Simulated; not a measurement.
**Rb2CoAgF6 (Fm-3m): G0W0 on DFT+U starts**

Wanted: the sensitivity of G0W0 for Rb2CoAgF6 (Fm-3m) to the U on Co d.

Program: an electronic-structure code. Level of theory: G0W0 on a series of starts, plane waves, PAW. Results are calculated unless marked as measured.

In doubt: one-shot GW on d or f shells is unsure, so the values of those runs are not to be relied on.

**1. Set-up**

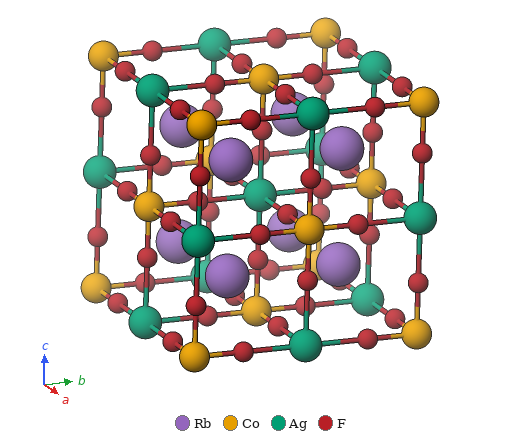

The cell as given, slightly off an axis (rubidium purple, cobalt orange, silver teal, fluorine red). This picture shows the conventional cell, with its axes. Some periodic images of atoms are drawn too.

The cell and positions are those that the Materials Project relaxed with its own functionals (PBE, PBE+U or r2SCAN), kept fixed.

**2. Start PBE**

Now the one-shot GW correction: screening in the RPA, then the self-energy of the levels asked for. This step takes PAW set soft_1 files.

This step: G0W0 on PBE, plane waves, PAW; PAW set soft_1.

Contents of input.yaml:

```yaml
crystal:
  lattice:
    - [0.0, 4.3018226235, 4.3018226235]
    - [4.3018226235, 0.0, 4.3018226235]
    - [4.3018226235, 4.3018226235, 0.0]
  atoms:
    - { symbol: Rb, position: [0.25, 0.25, 0.25] }
    - { symbol: Rb, position: [0.75, 0.75, 0.75] }
    - { symbol: Co, position: [0.0, 0.0, 0.0] }
    - { symbol: Ag, position: [0.5, 0.5, 0.5] }
    - { symbol: F, position: [0.220346, 0.220346, 0.779654] }
    - { symbol: F, position: [0.220346, 0.779654, 0.779654] }
    - { symbol: F, position: [0.779654, 0.779654, 0.220346] }
    - { symbol: F, position: [0.220346, 0.779654, 0.220346] }
    - { symbol: F, position: [0.779654, 0.220346, 0.779654] }
    - { symbol: F, position: [0.779654, 0.220346, 0.220346] }
kpoints:
  mp_grid: { grid: [2, 2, 2] }
hamiltonian:
  xc: pbe
  pseudopotentials: { kind: paw, paw: { folder: soft_1 } }
scf:
  occupations: { method: fixed }
gw:
  n_empty_bands: 664
  ecut_chi: 150.0
  qp_bands: [v3, c3]
  qp_kpoints: band_edges
  screening: { model: contour_deformation }
```

Command:

```bash
$ dft run input.yaml --threads 2 --pin off --max-ram 92160MiB --backend cuda --events-out ev --progress --plain --runs-dir out --devices 1 --max-vram 13GiB
```

Numbers of over 12 decimals in the logs are rounded to 6 here.

What it wrote:

```text
GPUs: using 1 of 1 available (devices: 1).
Engine: dft, x86_64-unknown-linux-gnu
Pseudopotentials: kind: paw
Pseudopotential: Rb, paw, valence charge 9, recommended cutoff 420 eV (normal), soft_1/Rb.paw
Pseudopotential: Co, paw, valence charge 17, recommended cutoff 420 eV (normal), soft_1/Co.paw
Pseudopotential: Ag, paw, valence charge 19, recommended cutoff 420 eV (normal), soft_1/Ag.paw
Pseudopotential: F, paw, valence charge 7, recommended cutoff 420 eV (normal), soft_1/F.paw
Functional definition: PBE
  parameter kappa = 0.804
  parameter beta = 0.066725
  exchange = pbe_x(kappa = kappa, mu = beta*pi^2/3)
  correlation = pbe_c(beta = beta)
device memory: the entry about to start is reckoned to put 2.7 GiB on a device that reports 70.7 GiB free (of which the cap on the GPU budget leaves the run 13.0 GiB)
GPU FFT provider: cuFFT
GPU libraries: cuBLAS 13.8.2, cuFFT 12.4.0, cuSOLVER 12.3.4
Crystal: 10 atoms, lattice volume = 159.216 Å³
Basis set: ecut = 420 eV, 3119 PW (Γ)
Bands: 58, of which v1, the nominal top of the filled ones, is band 48 counted from 1 (47 counted from 0)
Symmetry: 48 space group operations
Space group: Fm-3m (ITA 225), of the structure as read, at distance tolerance 5.4e-5 Å
k-points: 3 of 8
Non-local potential: Rb, projectors of the file, l = 0: 3, l = 1: 2, l = 2: 2
Non-local potential: Co, projectors of the file, l = 0: 3, l = 1: 2, l = 2: 3, l = 3: 1
Non-local potential: Ag, projectors of the file, l = 0: 3, l = 1: 2, l = 2: 2, l = 3: 1
Non-local potential: F, projectors of the file, l = 0: 2, l = 1: 2, l = 2: 1
PAW form: soft (Blöchl's): semilocal exchange-correlation on the pseudo side does not see the compensation charge
PAW one-centre angular grid: Rb, 110 points (default); XC on 64 Gauss nodes
PAW one-centre angular grid: Co, 590 points (default); XC on 64 Gauss nodes
PAW one-centre angular grid: Ag, 590 points (default); XC on 64 Gauss nodes
PAW one-centre angular grid: F, 110 points (default); XC on 64 Gauss nodes
Initial density: superposition of atomic densities (chi_scale 0.1, normalization cell, long waves kept (reshape's long-wave potential 0.02 eV rms))
Initial wavefunctions: pseudopotential atomic-orbital guess
GPU buffer pool allocated for 91125 grid points (all kernels)
GPU transforms: local potential and band sums: pruned to the plane-wave sphere, on 45×45×45
Functional: x = pbe(κ = 0.804, μ = 0.219515), c = pbe(β = 0.066725)
SCF iter   1: F=—  HF=-24130.867807 eV  |F-HF|=—  |Δ(HF+E_count)|=         —  Δρ=3.54e-1  dr2=1.62e2  ethr=3.10e-3  ⟨swp⟩=5.0  Hψ=548  notcnv=0  defer=24
preconditioner: auto → Resta (q_TF=auto, 2.508 Å⁻¹)  ε∞=4.9  [insulator: Δε(μ)=0.181 eV  Ē_g=12.951 eV  n_scr=50 (ndim 8)  ℏωp=25.7 eV  f_vac=0.025  ε∞_Penn≈4.9]
SCF iter   2: F=—  HF=-24151.567013 eV  |F-HF|=—  |Δ(HF+E_count)|=    2.07e1  Δρ=6.10e-1  dr2=5.75e2  ethr=3.10e-3  ⟨swp⟩=5.3  Hψ=536  notcnv=0  defer=22  recentre
SCF iter   3: F=—  HF=-24107.921275 eV  |F-HF|=—  |Δ(HF+E_count)|=    4.36e1  Δρ=8.46e-2  dr2=1.00e1  ethr=3.10e-3  ⟨swp⟩=3.0  Hψ=509  notcnv=0  defer=21
SCF iter   4: F=—  HF=-24106.346589 eV  |F-HF|=—  |Δ(HF+E_count)|=    1.57e0  Δρ=3.67e-2  dr2=1.66e0  ethr=3.10e-3  ⟨swp⟩=2.0  Hψ=231  notcnv=0  defer=24
SCF iter   5: F=—  HF=-24106.062383 eV  |F-HF|=—  |Δ(HF+E_count)|=   2.84e-1  Δρ=2.02e-2  dr2=4.44e-1  ethr=1.73e-3  ⟨swp⟩=2.0  Hψ=303  notcnv=0  defer=24
SCF iter   6: F=—  HF=-24106.048776 eV  |F-HF|=—  |Δ(HF+E_count)|=   1.36e-2  Δρ=8.38e-3  dr2=1.01e-1  ethr=4.62e-4  ⟨swp⟩=2.0  Hψ=216  notcnv=0  defer=24
SCF iter   7: F=—  HF=-24106.043858 eV  |F-HF|=—  |Δ(HF+E_count)|=   4.92e-3  Δρ=2.81e-3  dr2=1.66e-2  ethr=1.05e-4  ⟨swp⟩=2.0  Hψ=182  notcnv=0  defer=24
SCF iter   8: F=—  HF=-24106.042316 eV  |F-HF|=—  |Δ(HF+E_count)|=   1.54e-3  Δρ=1.08e-3  dr2=2.01e-3  ethr=1.73e-5  ⟨swp⟩=2.0  Hψ=181  notcnv=0  defer=24
[...]
SCF iter  14: F=-24106.041624 eV  HF=-24106.041624 eV  |F-HF|=3.03e-9  |Δ(HF+E_count)|=   7.98e-8  Δρ=2.45e-6  dr2=8.46e-9  ethr=1.04e-10  ⟨swp⟩=10.3  Hψ=607  notcnv=0
SCF 1 converged in 14 iterations: F = -24106.041624 eV  dr2 = 8.46e-9
[...]
device memory: the entry about to start is reckoned to put 3.4 GiB on a device that reports 67.1 GiB free (of which the cap on the GPU budget leaves the run 13.0 GiB)
NSCF: frozen V_eff on 3 k-points
[...]
device memory: the entry about to start is reckoned to put 4.0 GiB on a device that reports 67.0 GiB free (of which the cap on the GPU budget leaves the run 13.0 GiB)
NSCF: frozen V_eff on 3 k-points
G₀W₀ screening: q 1/3
[... further progress lines ...]
device memory: the entry about to start is reckoned to put 1.2 GiB on a device that reports 56.2 GiB free (of which the cap on the GPU budget leaves the run 13.0 GiB)
NSCF: frozen V_eff on 1 k-points
device memory: the entry about to start is reckoned to put 1.2 GiB on a device that reports 56.1 GiB free (of which the cap on the GPU budget leaves the run 13.0 GiB)
NSCF: frozen V_eff on 1 k-points
SCF converged after 14 iterations
Free energy (F): -24106.041624 eV
Harris-Foulkes:  -24106.041624 eV  (|F-HF|=3.03e-9)
Internal energy: -24106.041624 eV  (E = F + TS)
E sigma→0 (E₀):  -24106.041624 eV
Fermi energy:    5.563018 eV
--- Per-component energies (eV) ---
  E_band       = -1129.693593
  E_kinetic    = 2303.479517
  E_local      = -12587.443969  (includes V_loc(G=0)·N_el)
  E_nonlocal   = 1366.180661
  E_hartree    = 5262.340224
  E_xc         = -959.029326
  E_vxc        = -1167.430552  (∫ρ·V_xc dr)
  E_paw        = -12000.646104  (= ΣΔE_a)
  E_vpaw       = -1569.162536  (= ΣTr[D̂ρ^β])
  E_aug_tail   = 0.004491  (compensation charges beyond the density's cutoff)
  E_ewald      = -7490.927116
  E_smearing   = -0.000000  (= −TS)
  E_closure    = -0.000000  (closes the sum)
  Σ components = -24106.041624   (vs F -24106.041624, Δ=0.00e0)
--- Band table (eV) ---
  k-point 0: bands = [... 44 lower, 4.1861, 5.5630, 5.5630, 5.5630, 7.4318, 7.4318, 8.5140, 12.5523, ... 6 higher]
  k-point 1: bands = [... 44 lower, 4.7371, 5.4752, 5.5152, 5.5152, 7.0064, 7.0064, 9.7275, 11.8955, ... 6 higher]
  k-point 2: bands = [... 44 lower, 4.3494, 5.5198, 5.5548, 5.5548, 6.5021, 7.4335, 10.4134, 11.9846, ... 6 higher]
--- G₀W₀: contour deformation, 7 samples at zero and on the imaginary axis and 1 off it, 8 q-points, 664 empty bands' worth ---
  eigenvalues of the whole cell's RPA ε∞ on this k-mesh (on a slab, of 1 + 4πα/V) = 4.0579, 4.0579, 4.0579; static W/v taken at q = 0 is 0.246430
  gw.qp_kpoints: band_edges: 3 of 3 stored k-points solved, in 1 pass; an edge of the gap read off the rows below is read off those points alone
  `?` marks the rows in doubt; gw_qp.tsv's column doubts and the gw_qp event give each row's grounds
    ik  band        ε_KS         Σx   Σc(E_QP)       V_xc       Z   E_QP_lin       E_QP  E_QP is
     0    46      5.5630   -41.9496     8.7211   -32.8610  0.5875     5.1839     5.1956  root ?
     0    47      5.5630   -41.9496     8.7211   -32.8610  0.5875     5.1839     5.1956  root ?
     0    48      5.5630   -41.9496     8.7211   -32.8610  0.5875     5.1839     5.1956  root ?
     0    49      7.4318   -25.4265    -6.3315   -32.8875  0.5936     8.7146     8.5613  root ?
     0    50      7.4318   -25.4265    -6.3315   -32.8875  0.5936     8.7146     8.5613  root ?
     0    51      8.5140    -7.7887    -4.3563   -12.7086  0.7549     9.0952     9.0777  root
     1    46      5.4752   -42.0018     8.8865   -32.7985  0.5770     5.1490     5.1583  root ?
     1    47      5.5152   -42.0658     8.8634   -32.8721  0.5806     5.1752     5.1850  root ?
     1    48      5.5152   -42.0658     8.8634   -32.8721  0.5806     5.1752     5.1850  root ?
     1    49      7.0064   -23.9108    -7.1125   -32.3182  0.6079     8.4643     8.3013  root ?
     1    50      7.0064   -23.9108    -7.1125   -32.3182  0.6079     8.4643     8.3013  root ?
     1    51      9.7275    -9.6406    -4.4862   -14.8331  0.8078    10.5131    10.4338  root
     2    46      5.5198   -41.9318     8.7559   -32.8234  0.5835     5.1561     5.1673  root ?
     2    47      5.5548   -42.2247     8.8762   -33.0115  0.5831     5.2078     5.2178  root ?
     2    48      5.5548   -42.2247     8.8762   -33.0115  0.5831     5.2078     5.2178  root ?
     2    49      6.5021   -21.3892    -6.7334   -29.4154  0.6416     7.9137     7.7950  root ?
     2    50      7.4335   -25.4266    -6.3475   -32.9034  0.5930     8.7188     8.5628  root ?
     2    51     10.4134   -12.2434    -5.1421   -18.3580  1.9532    13.0797    11.3859  root ?
```

Wall time 17 s (1 × NVIDIA H100 80GB HBM3 (shared by 6 runs) with 2 threads of AMD EPYC 7R13 (Zen 3), shared host); peak memory 1.4 GiB; 11 s of CPU time.

Reading the cycles: dr2 is the Hartree energy of the density residual (eV), the measure of convergence; HF is the Harris–Foulkes estimate of the energy, which meets the free energy F at convergence.

This step gave:

* bands summed: 712
* RPA ε∞ on this mesh (eigenvalues): 4.058, 4.058, 4.058
* plane waves in the screening matrix: 645
* q-points in the mesh: 8
* G0W0 gap on the mesh: 2.577 eV
* k of the valence top: 0, -0.5, -0.5
* k of the conduction bottom: 0, -0.5, -0.5
* starting gap on the mesh: 0.9391 eV
* Z at the valence top: 0.5831
* Z at the conduction bottom: 0.6416
* least direct G0W0 gap on the computed points: 2.577 eV

The gap on the mesh goes from 0.94 eV to 2.58 eV, a correction of +1.64 eV. The program marks an edge row as in doubt. Between the two edge states, bare exchange in place of the xc potential would open the gap by 17.24 eV, and correlation takes back 15.61 eV.

**3. Start PBE+U(Co-d,3)**

A Hubbard term shifts the chosen shell in the start, and with it the screening and the orbitals.

This step: G0W0 on PBE+U, plane waves, PAW; PAW set soft_1.

Edit input.yaml of step 2 so:

```diff
@@ -20,2 +20,5 @@
   xc: pbe
+  hubbard:
+    projectors: ortho-atomic
+    sites: [{ species: Co, l: d, u_eff: 3.0 }]
   pseudopotentials: { kind: paw, paw: { folder: soft_1 } }
```

What it wrote:

```text
GPUs: using 1 of 1 available (devices: 1).
[...]
GPU FFT provider: cuFFT
GPU libraries: cuBLAS 13.8.2, cuFFT 12.4.0, cuSOLVER 12.3.4
Crystal: 10 atoms, lattice volume = 159.216 Å³
Basis set: ecut = 420 eV, 3119 PW (Γ)
Bands: 58, of which v1, the nominal top of the filled ones, is band 48 counted from 1 (47 counted from 0)
Symmetry: 48 space group operations
[...]
k-points: 3 of 8
[...]
GPU buffer pool allocated for 91125 grid points (all kernels)
[...]
SCF iter   1: F=—  HF=-24129.318119 eV  |F-HF|=—  |Δ(HF+E_count)|=         —  Δρ=3.59e-1  dr2=1.67e2  ethr=3.10e-3  ⟨swp⟩=5.0  Hψ=548  notcnv=0  defer=24
[...]
SCF iter  14: F=-24104.757042 eV  HF=-24104.757042 eV  |F-HF|=2.72e-8  |Δ(HF+E_count)|=   1.22e-7  Δρ=7.82e-6  dr2=7.04e-8  ethr=1.04e-10  ⟨swp⟩=10.7  Hψ=787  notcnv=0
SCF 1 converged in 14 iterations: F = -24104.757042 eV  dr2 = 7.04e-8
[...]
1    46      4.1180   -40.3112     7.9766   -32.2940  0.6235     4.0774     4.0775  root
     1    47      4.7919   -35.5015     5.4718   -29.1210  0.6605     3.8199     3.8832  root
     1    48      4.7919   -35.5015     5.4718   -29.1210  0.6605     3.8199     3.8832  root
     1    49      7.1592   -23.7107    -7.1285   -31.9939  0.6180     8.4281     8.3138  root ?
     1    50      7.1592   -23.7107    -7.1285   -31.9939  0.6180     8.4281     8.3138  root ?
     1    51      9.7586    -9.6236    -4.4251   -14.8080  0.8832    10.6311    10.5179  root ?
     2    46      4.2821   -34.9466     4.6523   -29.5854  0.6210     3.5219     3.5733  root
     2    47      4.3622   -38.5358     7.0374   -30.9966  0.6407     3.8439     3.8604  root
     2    48      4.4124   -35.3538     5.5280   -28.9919  0.6285     3.5055     3.5784  root
     2    49      6.6550   -21.1406    -6.7576   -29.0318  0.6525     7.8723     7.7887  root
     2    50      7.5638   -25.1958    -6.4007   -32.6357  0.6044     8.7149     8.6029  root ?
     2    51     10.4513   -12.2838    -5.0662   -18.3870  0.8633    11.1986    11.4883  root ?
[key lines of the parts left out:]
SCF converged after 14 iterations
Free energy (F): -24104.757042 eV
Fermi energy:    4.791862 eV
```

It took 18 s on 1 × NVIDIA H100 80GB HBM3 (shared by 6 runs) with 2 threads; peak memory 1.5 GiB; 23 s of CPU time.

This step gave:

```
bands summed                                 : 712
RPA ε∞ on this mesh (eigenvalues)            : 3.810, 3.810, 3.810
plane waves in the screening matrix          : 645
q-points in the mesh                         : 8
G0W0 gap on the mesh                         : 3.711 eV
k of the valence top                         : 0, 0, -0.5
k of the conduction bottom                   : 0, -0.5, -0.5
starting gap on the mesh                     : 1.863 eV
Z at the valence top                         : 0.6235
Z at the conduction bottom                   : 0.6525
least direct G0W0 gap on the computed points : 3.928 eV
```

Against the run with 2×2×2 mesh, 664 empty bands, screening to 150 eV, PAW set soft_1 files on PBE, the gap moves by +1.13 eV, while the start moved by +0.92 eV.

**4. Start PBE+U(Co-d,5)**

Edit input.yaml of step 3 so:

```diff
@@ -22,3 +22,3 @@
     projectors: ortho-atomic
-    sites: [{ species: Co, l: d, u_eff: 3.0 }]
+    sites: [{ species: Co, l: d, u_eff: 5.0 }]
   pseudopotentials: { kind: paw, paw: { folder: soft_1 } }
```

What it wrote:

```text
GPUs: using 1 of 1 available (devices: 1).
[...]
GPU FFT provider: cuFFT
GPU libraries: cuBLAS 13.8.2, cuFFT 12.4.0, cuSOLVER 12.3.4
Crystal: 10 atoms, lattice volume = 159.216 Å³
Basis set: ecut = 420 eV, 3119 PW (Γ)
Bands: 58, of which v1, the nominal top of the filled ones, is band 48 counted from 1 (47 counted from 0)
Symmetry: 48 space group operations
[...]
k-points: 3 of 8
[...]
2    47      4.3490   -34.9787     4.6702   -29.5048  0.6319     3.4825     3.5455  root
     2    48      4.4575   -35.3815     5.5127   -28.9748  0.6376     3.4819     3.5637  root
     2    49      6.7687   -20.9597    -6.7723   -28.7305  0.6563     7.8261     7.7671  root
     2    50      7.6607   -25.0251    -6.4546   -32.4177  0.6083     8.6860     8.5987  root
     2    51     10.4784   -12.3145    -5.0134   -18.4080  0.5370    10.9949    11.5584  root ?
[key lines of the parts left out:]
SCF converged after 14 iterations
Free energy (F): -24103.924372 eV
Fermi energy:    4.831250 eV
```

Elapsed: 17 s, on 1 × NVIDIA H100 80GB HBM3 (shared by 6 runs) with 2 threads; peak memory 1.4 GiB.

Numbers from this step:

| Item | Value |
| --- | --- |
| bands summed | 712 |
| RPA ε∞ on this mesh (eigenvalues) | 3.647, 3.647, 3.647 |
| plane waves in the screening matrix | 645 |
| G0W0 gap on the mesh | 3.895 eV |
| k of the valence top | 0, 0, -0.5 |
| k of the conduction bottom | 0, -0.5, -0.5 |
| starting gap on the mesh | 1.937 eV |
| least direct G0W0 gap on the computed points | 4.203 eV |

Against the run with 2×2×2 mesh, 664 empty bands, screening to 150 eV, PAW set soft_1 files on PBE+U(Co-d,3), the gap moves by +0.18 eV, while the start moved by +0.07 eV.

**5. Start PBE+U(Co-d,8)**

Edit input.yaml of step 4 so:

```diff
@@ -22,3 +22,3 @@
     projectors: ortho-atomic
-    sites: [{ species: Co, l: d, u_eff: 5.0 }]
+    sites: [{ species: Co, l: d, u_eff: 8.0 }]
   pseudopotentials: { kind: paw, paw: { folder: soft_1 } }
```

What it wrote:

```text
GPUs: using 1 of 1 available (devices: 1).
[...]
GPU FFT provider: cuFFT
GPU libraries: cuBLAS 13.8.2, cuFFT 12.4.0, cuSOLVER 12.3.4
Crystal: 10 atoms, lattice volume = 159.216 Å³
Basis set: ecut = 420 eV, 3119 PW (Γ)
Bands: 58, of which v1, the nominal top of the filled ones, is band 48 counted from 1 (47 counted from 0)
Symmetry: 48 space group operations
[...]
k-points: 3 of 8
[...]
2    47      4.4581   -35.0375     4.7004   -29.3783  0.6494     3.4165     3.4992  root
     2    48      4.5306   -35.4233     5.4786   -28.9481  0.6530     3.4393     3.5340  root
     2    49      6.9620   -20.6538    -6.7908   -28.1911  0.6622     7.7367     7.7085  root
     2    50      7.8267   -24.7345    -6.5329   -32.0165  0.6144     8.6207     8.5757  root
     2    51     10.5226   -12.3717    -4.9127   -18.4471  0.7162    11.2103    11.6853  root ?
[key lines of the parts left out:]
SCF converged after 15 iterations
Free energy (F): -24102.714881 eV
Fermi energy:    4.895388 eV
```

Wall time 14 s (1 × NVIDIA H100 80GB HBM3 (shared by 6 runs) with 2 threads); peak memory 1.4 GiB; 17 s of CPU time.

This step gave:

```yaml
bands_summed: 712
rpa_eps_infinity_on_this_mesh_eigenvalues: 3.410, 3.410, 3.410
plane_waves_in_the_screening_matrix: 645
g0w0_gap_on_the_mesh: 3.858 eV
k_of_the_valence_top: 0, 0, -0.5
k_of_the_conduction_bottom: 0, -0.5, -0.5
starting_gap_on_the_mesh: 2.067 eV
least_direct_g0w0_gap_on_the_computed_points: 4.174 eV
```

Against the run with 2×2×2 mesh, 664 empty bands, screening to 150 eV, PAW set soft_1 files on PBE+U(Co-d,5), the gap moves by −0.04 eV, while the start moved by +0.13 eV.

**6. The series**

All with 2×2×2 mesh, 664 empty bands, screening to 150 eV, PAW set soft_1 files. Times are wall times on 1 × NVIDIA H100 80GB HBM3 (shared by 6 runs) with 2 threads of AMD EPYC 7R13 (Zen 3), shared host, good to a factor of about two.

```tsv
U on Co d (eV)	starting gap (eV)	G0W0 gap (eV)	shift (eV)	mean RPA ε∞	time
0	0.94	2.58	+1.64	4.06	17 s
3	1.86	3.71	+1.85	3.81	18 s
5	1.94	3.89	+1.96	3.65	17 s
8	2.07	3.86	+1.79	3.41	14 s
```

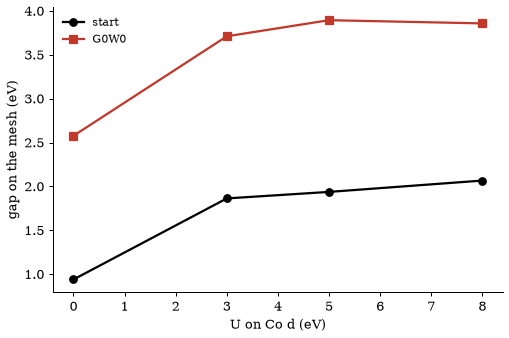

Starting and G0W0 gaps against the U on Co d.

**7. Results**

```
PBE           : start 0.94 eV, G0W0 2.58 eV
PBE+U(Co-d,3) : start 1.86 eV, G0W0 3.71 eV
PBE+U(Co-d,5) : start 1.94 eV, G0W0 3.89 eV
PBE+U(Co-d,8) : start 2.07 eV, G0W0 3.86 eV
known limits  : not at the basis limit; no spin polarisation; d shell near the gap, gap tends to lie low; d states lean on the start; no spin-orbit coupling; coarse k mesh
```

What this shows: From 0 to 8 eV the starting gap changes by +1.13 eV and the G0W0 gap by +1.28 eV, while the mean ε∞ goes from 4.06 to 3.41. The correction stays positive over the whole series, so no start here reproduces itself. Bands and cutoff are finite, so the gap is not at the basis limit. The miss can reach some tenths of an eV and take either sign; the mesh is an error of its own. The 2×2×2 mesh is coarse for this cell (its supercell is 12 Å along the shortest edge). The RPA ε∞ on it, from the PBE start, is 4.06; such meshes misread the long-range screening, most where the gap is narrow. The runs have no spin polarisation. For a closed low-spin shell that is the natural state; where a d or f shell is open it is a constraint, and the gap is then not the crystal's own. A d shell, filled or nearly so, lies near the gap. One-shot GW converges very slowly in bands there, not always from below, and on a semilocal start the gap tends to come out low; starts rich in exact exchange can overshoot instead. With d states at the gap, one-shot GW leans hard on its start. The many-body steps are scalar-relativistic: spin-orbit coupling is not in them. The program marks a band-edge row as in doubt, so the gap is less sure than its digits.

[Paths, hosts, dates, memory and timing lines, banners, echoed tables and standing remarks are left out of the program output.]

[Logs are printed without paths, hosts, clocks, repeated set-up lines and the standing remarks that a program may print on its own settings, such as how far it seeks lower states.]

[Runs of the session that timed out or met a known fault of the program may be left out.]

[Cells called generated may have been cut or substituted from an entry of the Crystallography Open Database or the Materials Project.]

[Hosts, paths, dates, database ids (printed as entryN), source tags and the programs' standing remarks are cut or masked in the printed files.]
